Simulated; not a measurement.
# Bi2Se3 (R-3m): converging the G0W0 gap, part 2 of 2

How do accuracy and time trade against each other in G0W0 on Bi2Se3 (R-3m)?

G0W0 on PBE, plane waves, PAW. Known limits of the many-body steps: not at the basis limit; model gap, bands may invert with spin-orbit coupling; no spin-orbit coupling.

So far. Step 2 (172 empty bands, screening to 63 eV): The gap on the mesh goes from 0.44 eV to 0.65 eV, a correction of +0.21 eV. Between the two edge states, bare exchange in place of the xc potential would open the gap by 3.94 eV, and correlation takes back 3.73 eV. Step 3 (487 empty bands, screening to 126 eV): Against the run with 6×6×6 mesh, 172 empty bands, screening to 63 eV, the gap moves by +0.10 eV.

### Step 4. 1048 empty bands, screening to 210 eV

input.yaml reads:

```yaml
crystal:
  lattice:
    - [2.0956832629, 1.209943296, 9.9762290674]
    - [-2.0956832629, 1.209943296, 9.9762290674]
    - [0.0, -2.419886592, 9.9762290674]
  atoms:
    - { symbol: Bi, position: [0.398435, 0.398435, 0.398435] }
    - { symbol: Bi, position: [0.601565, 0.601565, 0.601565] }
    - { symbol: Se, position: [0.0, 0.0, 0.0] }
    - { symbol: Se, position: [0.215715, 0.215715, 0.215715] }
    - { symbol: Se, position: [0.784285, 0.784285, 0.784285] }
kpoints:
  mp_grid: { grid: [6, 6, 6] }
hamiltonian:
  xc: pbe
scf:
  occupations: { method: fixed }
gw:
  n_empty_bands: 1048
  ecut_chi: 210.0
  qp_bands: [v2, c2]
  qp_kpoints: band_edges
  screening: { model: contour_deformation }
```

The run is started by

```console
$ dft run input.yaml --threads 3 --pin off --max-ram 92160MiB --backend cuda --events-out ev --progress --plain --runs-dir out --devices 1 --max-vram 13GiB  # rebuilt from the run's record
```

Numbers of over 12 decimals in the logs are rounded to 6 here.

Log:

```text
GPUs: using 1 of 1 available (devices: 1).
[...]
GPU FFT provider: cuFFT
GPU libraries: cuBLAS 13.8.2, cuFFT 12.4.0, cuSOLVER 12.3.4
Crystal: 5 atoms, lattice volume = 151.778 Å³
Basis set: ecut = 420 eV, 2901 PW (Γ)
Bands: 47, of which v1, the nominal top of the filled ones, is band 39 counted from 1 (38 counted from 0)
Symmetry: 12 space group operations
[...]
k-points: 32 of 216
[...]
26    39      7.6143   -15.9639     0.6106   -14.8238  0.7365     7.0713     7.0848  root ?
[...]
31    38      6.8312   -16.8147     1.6014   -14.6189  0.7226     6.2226     6.2368  root
    31    39      7.5356   -16.0932     0.7573   -14.7989  0.7342     6.9872     6.9987  root
    31    40      8.5857   -10.1499    -3.1136   -13.0673  0.7605     8.3902     8.3895  root
    31    41      9.7223   -10.1790    -3.4778   -13.5312  0.7551     9.5970     9.5967  root
[key lines of the parts left out:]
SCF converged after 7 iterations
Free energy (F): -41202.284752 eV
Fermi energy:    7.875448 eV
```

Elapsed: 18 min, on 1 × NVIDIA H100 80GB HBM3 (shared by 6 runs) with 3 threads of AMD EPYC 7R13 (Zen 3), shared host; peak memory 9.9 GiB.

Numbers from this step:

* bands summed: 1087
* RPA ε∞ on this mesh (eigenvalues): 12.41, 18.59, 18.59
* plane waves in the screening matrix: 1013
* G0W0 gap on the mesh: 0.7840 eV
* k of the valence top: 0, 0, 0
* k of the conduction bottom: 0, 0, 0
* starting gap on the mesh: 0.4384 eV
* least direct G0W0 gap on the computed points: 0.7840 eV

Against the run with 6×6×6 mesh, 487 empty bands, screening to 126 eV, the gap moves by +0.04 eV.

### Step 5. Changing the k mesh: 4×4×4 mesh, 487 empty bands, screening to 126 eV

Only the mesh changes. It samples the long-range screening, which converges on its own terms. Bands and cutoff differ from the step before, so it is read against an earlier run that matches them.

Edit input.yaml of step 4 so:

```diff
@@ -12,3 +12,3 @@
 kpoints:
-  mp_grid: { grid: [6, 6, 6] }
+  mp_grid: { grid: [4, 4, 4] }
 hamiltonian:
@@ -18,4 +18,4 @@
 gw:
-  n_empty_bands: 1048
-  ecut_chi: 210.0
+  n_empty_bands: 487
+  ecut_chi: 126
   qp_bands: [v2, c2]
```

Log:

```text
GPUs: using 1 of 1 available (devices: 1).
[...]
GPU FFT provider: cuFFT
GPU libraries: cuBLAS 13.8.2, cuFFT 12.4.0, cuSOLVER 12.3.4
Crystal: 5 atoms, lattice volume = 151.778 Å³
Basis set: ecut = 420 eV, 2901 PW (Γ)
Bands: 47, of which v1, the nominal top of the filled ones, is band 39 counted from 1 (38 counted from 0)
Symmetry: 12 space group operations
[...]
k-points: 13 of 64
[...]
10    41     10.1211   -10.4379    -3.4836   -13.9418  0.7514    10.1415    10.1415  root
    12    38      6.8323   -16.9355     1.8648   -14.6190  0.7211     6.3546     6.3807  root
    12    39      7.5342   -16.1591     0.9158   -14.8012  0.7326     7.1490     7.0921  root ?
    12    40      8.5876   -10.0215    -3.1074   -13.0658  0.7537     8.5247     8.5245  root
    12    41      9.7219   -10.0845    -3.4504   -13.5319  0.7512     9.7189     9.7189  root
[key lines of the parts left out:]
SCF converged after 7 iterations
Free energy (F): -41202.296305 eV
Fermi energy:    7.873941 eV
```

Run time: 2.1 min. Hardware: 1 × NVIDIA H100 80GB HBM3 (shared by 6 runs) with 3 threads; peak memory 2 GiB; 3.3 min of CPU time.

Numbers from this step:

| Item | Value |
| --- | --- |
| bands summed | 526 |
| RPA ε∞ on this mesh (eigenvalues) | 15.14, 19.33, 19.33 |
| plane waves in the screening matrix | 475 |
| G0W0 gap on the mesh | 0.7646 eV |
| k of the valence top | 0, 0, 0 |
| k of the conduction bottom | 0, 0, 0 |
| starting gap on the mesh | 0.4419 eV |
| least direct G0W0 gap on the computed points | 0.7646 eV |

Against the run with 6×6×6 mesh, 487 empty bands, screening to 126 eV, the gap moves by +0.017 eV.

### Step 6. Convergence and cost

Times are wall times on 1 × NVIDIA H100 80GB HBM3 (shared by 6 runs) with 3 threads of AMD EPYC 7R13 (Zen 3), shared host, good to a factor of about two.

| mesh | files | frequency | bands summed | cutoff (eV) | start (eV) | G0W0 (eV) | time | host memory (GiB) |
| --- | --- | --- | --- | --- | --- | --- | --- | --- |
| 6×6×6 | default PAW | contour deformation | 211 | 63 | 0.438 | 0.648 | 2.3 min | 1.8 |
| 6×6×6 | default PAW | contour deformation | 526 | 126 | 0.438 | 0.747 | 8.2 min | 3.7 |
| 6×6×6 | default PAW | contour deformation | 1087 | 210 | 0.438 | 0.784 | 18 min | 9.9 |
| 4×4×4 | default PAW | contour deformation | 526 | 126 | 0.442 | 0.765 | 2.1 min | 2.0 |

The parts of the quasiparticle energy at the two band edges (eV; QP = start + Σx + Σc − Vxc):

| run | edge | start | Σx | Σc | Vxc | Z | QP |
| --- | --- | --- | --- | --- | --- | --- | --- |
| 211 bands | valence top | 7.88 | -16.30 | 1.01 | -15.29 | 0.74 | 7.88 |
| 211 bands | conduction bottom | 8.31 | -9.69 | -2.71 | -12.62 | 0.78 | 8.53 |
| 526 bands | valence top | 7.88 | -16.30 | 0.64 | -15.29 | 0.74 | 7.50 |
| 526 bands | conduction bottom | 8.31 | -9.69 | -2.99 | -12.62 | 0.78 | 8.25 |
| 1087 bands | valence top | 7.88 | -16.30 | 0.48 | -15.29 | 0.74 | 7.34 |
| 1087 bands | conduction bottom | 8.31 | -9.69 | -3.11 | -12.62 | 0.78 | 8.13 |

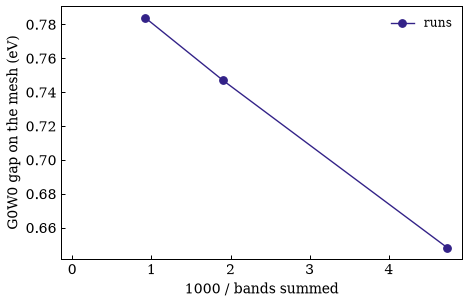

The gap against one over the number of bands.

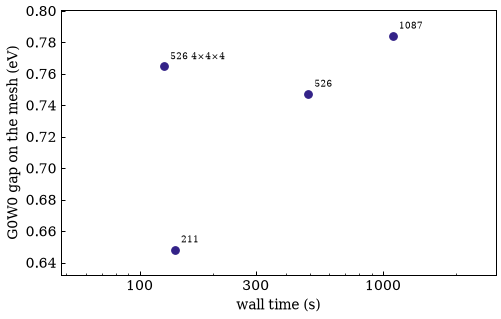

Result against wall time.

### Step 7. Outcome

- 211 bands, 63 eV: 0.648 eV
- 526 bands, 126 eV: 0.747 eV
- 1087 bands, 210 eV: 0.784 eV
- mesh and start: 6×6×6, PBE

From 211 to 1087 bands the gap moves by +0.14 eV while the time grows 7.9-fold. Σc changes by −0.53 eV at the valence top and −0.40 eV at the conduction bottom, so the levels themselves move more than the gap between them. On the 4×4×4 mesh in place of 6×6×6 the gap differs by +0.02 eV, of which +0.003 eV is already in the start. Where an edge is built on 6p states of lead, bismuth or thallium, scalar-relativistic gaps usually stand too wide, by a few tenths to over one eV. With atoms this heavy and so narrow a gap, spin-orbit coupling can invert the bands. These scalar-relativistic gaps are then model values, not to be set against experiment, and a spin-orbit change taken from DFT can't simply be added. The program marks a band-edge row as in doubt, so the gap is less sure than its digits.

[Paths, hosts, dates, memory and timing lines, banners, echoed tables and standing remarks are left out of the program output.]

[Logs are printed without paths, hosts, clocks, repeated set-up lines and the standing remarks that a program may print on its own settings, such as how far it seeks lower states.]

[Runs of the session that timed out or met a known fault of the program may be left out.]

[Cells called generated may have been cut or substituted from an entry of the Crystallography Open Database or the Materials Project.]

[Hosts, paths, dates, database ids (printed as entryN), source tags and the programs' standing remarks are cut or masked in the printed files.]
